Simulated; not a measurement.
# GaAs: what the fields show

Input file:

```
crystal:
  lattice:
    - [0.0, 2.87509105, 2.87509105]
    - [2.87509105, 0.0, 2.87509105]
    - [2.87509105, 2.87509105, 0.0]
  atoms:
    - { symbol: Ga, position: [0.0, 0.0, 0.0] }
    - { symbol: As, position: [0.75, 0.75, 0.75] }
basis:
  ecutwfc: 420
kpoints:
  mp_grid: { grid: [12, 12, 12] }
hamiltonian:
  xc: lda
scf:
  occupations: { method: gaussian, width: 0.1 }
output:
  forces: true
  stress: true
  eigenvalues: true
  write_density: true
  write_potential: true
  elf: true
  volumetric_format: npy
relax:
  adjacent_minimum: "off"
  f_tol: 0.005
  max_steps: 80
  cell: { stress_tol: 0.05 }
```

Command:

```sh
dft run input.yaml --threads 4 --pin off --max-ram 8192MiB --backend cpu --events-out ev --progress --plain --runs-dir out
```

Below, planes, directions and counts refer to the conventional cell (a = 5.60 Å, b = 5.60 Å, c = 5.60 Å, α = 90.00°, β = 90.00°, γ = 90.00°).

The fields are those of the relaxed geometry.

Space group F-43m; a structure from a database of computed crystals, not necessarily the ambient phase.

The calculation used DFT LDA, scalar-relativistic, plane waves, PAW.

The density is the valence pseudo-density of a PAW calculation; it isn't the true density close to the nuclei.

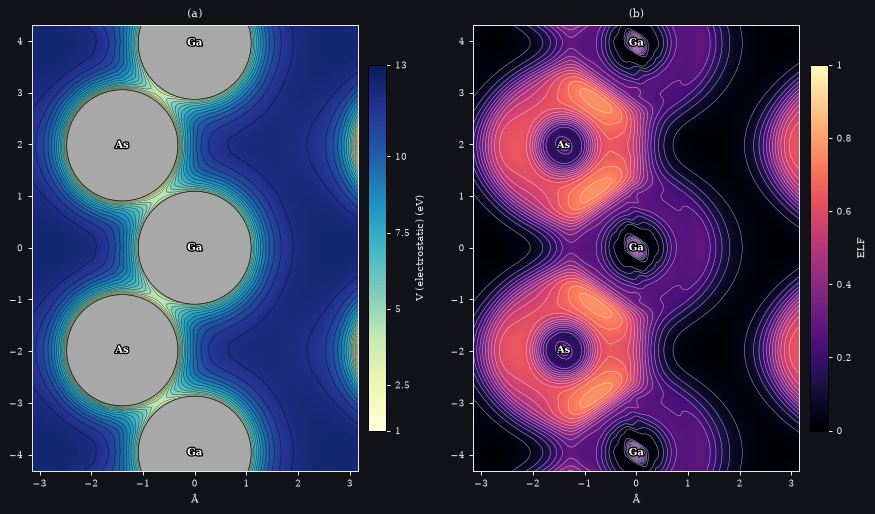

Figure 1. (a) electrostatic potential (local pseudopotential plus Hartree) felt by an electron; (b) ELF on the (011) plane of the conventional cell. Grey discs cover the atomic cores in the potential map.

**Interpret the plot.**

- The plane passes through Ga and As nuclei.
- Ga–As (2.43 Å): the ELF peaks at about 0.75 between the atoms: a covalent bond.
- The features right at Ga lie inside the PAW spheres, where the map follows smoothed inner orbitals and isn't to be read closely.
- Outside the cores the potential energy rises away from the atoms and is highest about 2.4 Å from the nearest atoms; its zero is arbitrary.

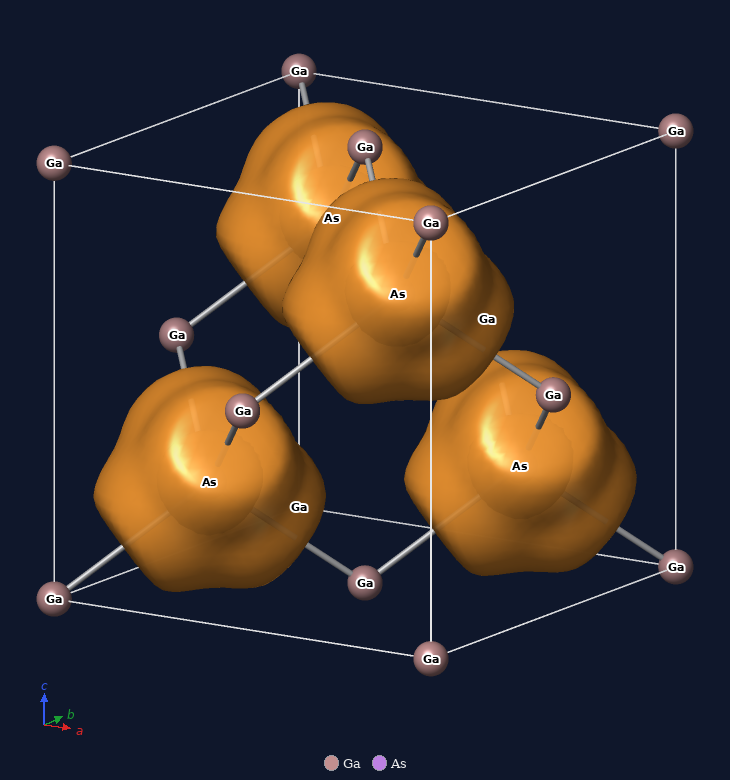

Figure 2. Isosurface of the electron localisation function at 0.55 (orange), seen at an oblique angle. Core shells and regions of very low density are left out. Sticks mark near contacts.

**Describe the localisation domains.**

The surface consists of four regions on As in which the atom's valence shell and bonds are merged, counted in one cell of 8 atoms. Any copies at cell faces, edges or corners count once.

**Does the calculation give a band gap?**

It is gapped, with a Kohn–Sham gap of 0.49 eV on the k-point mesh, an upper bound to the gap of this method.

Timing: the LDA cell relaxation behind this (2 atoms in its input) took 22 s of wall time on 4 threads of Intel Xeon at 2.7 GHz, with a peak memory of 0.47 GiB. The host was shared, and the program was a development build.
